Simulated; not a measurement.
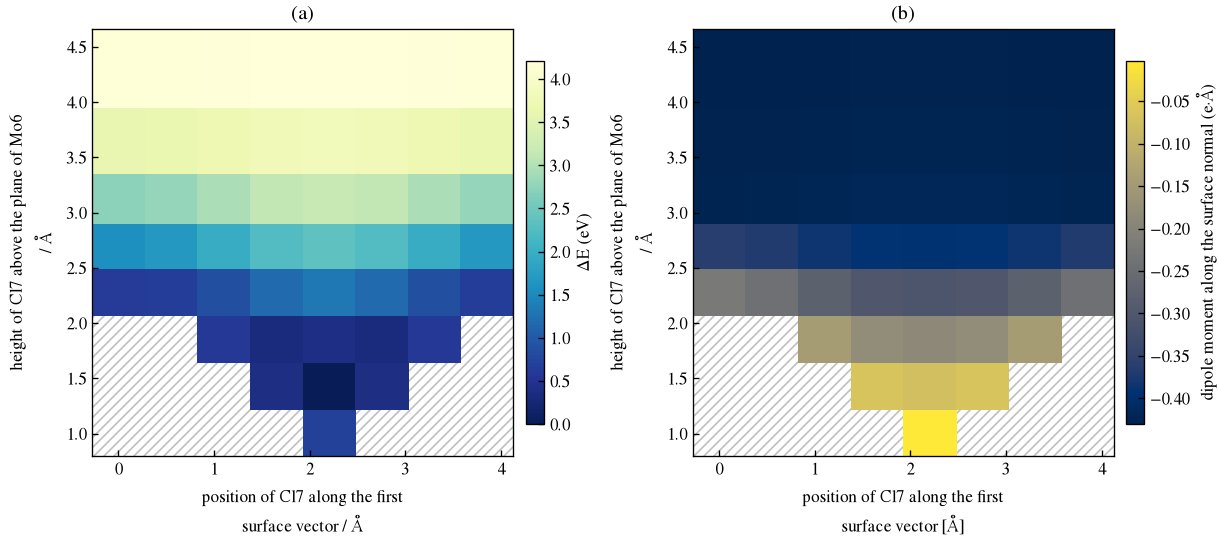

Cl on a Mo(111) slab cut from the Im-3m phase, its upper half relaxed before the scan (6 atoms of substrate and one adsorbate in a 1 × 1 cell). Cl is moved along a line over the surface and along the normal, above a rigid substrate. Coordinates scanned: (1) position of Cl7 along the first surface vector, from above Mo6; (2) height of Cl7 above the plane of Mo6. Grid: 8 × 8 points; 31 points were computed and 18 follow by symmetry. At 15 points there is no value (left out of the scan, as a rule where atoms come close). Points are written as (first, second). Energies are in eV, from the lowest grid point. Level of theory: DFT LDA, scalar-relativistic, plane waves, PAW. Settings: cutoff 420 eV, k-mesh 6×6×1, gaussian smearing 0.1 eV, spin-polarised.

Panel (a) is the energy; panel (b) is the computed dipole moment along the surface normal, in e·Å.

The picture shows one coloured cell a grid point, hatched blanks where no value was computed.

How does the dipole moment along the surface normal vary over the map, and what is it at the lowest grid point?

Answer. Leaving out the highest fifth of the energies, it runs from −0.43 e·Å at (0.00 Å, 3.61 Å) [nearest 1 Mo at 3.61 Å] to 0.00 e·Å at (2.20 Å, 1.01 Å) [nearest 1 Mo at 2.19 Å]. At the lowest grid point, (2.20 Å, 1.44 Å) [nearest 3 Mo at 2.60 Å], it is −0.07 e·Å.

PAW datasets: the set soft_1.

Cost: the run behind this (7 atoms in its input) took 30 min of wall time on 2 threads of Intel Xeon Platinum 8488C (Sapphire Rapids). The command was `dft run input.yaml --threads 2 --pin off --max-ram 6144MiB --backend cpu --events-out ev --progress --plain --runs-dir out`. The host was shared, so the time is rough. The program was a development build.
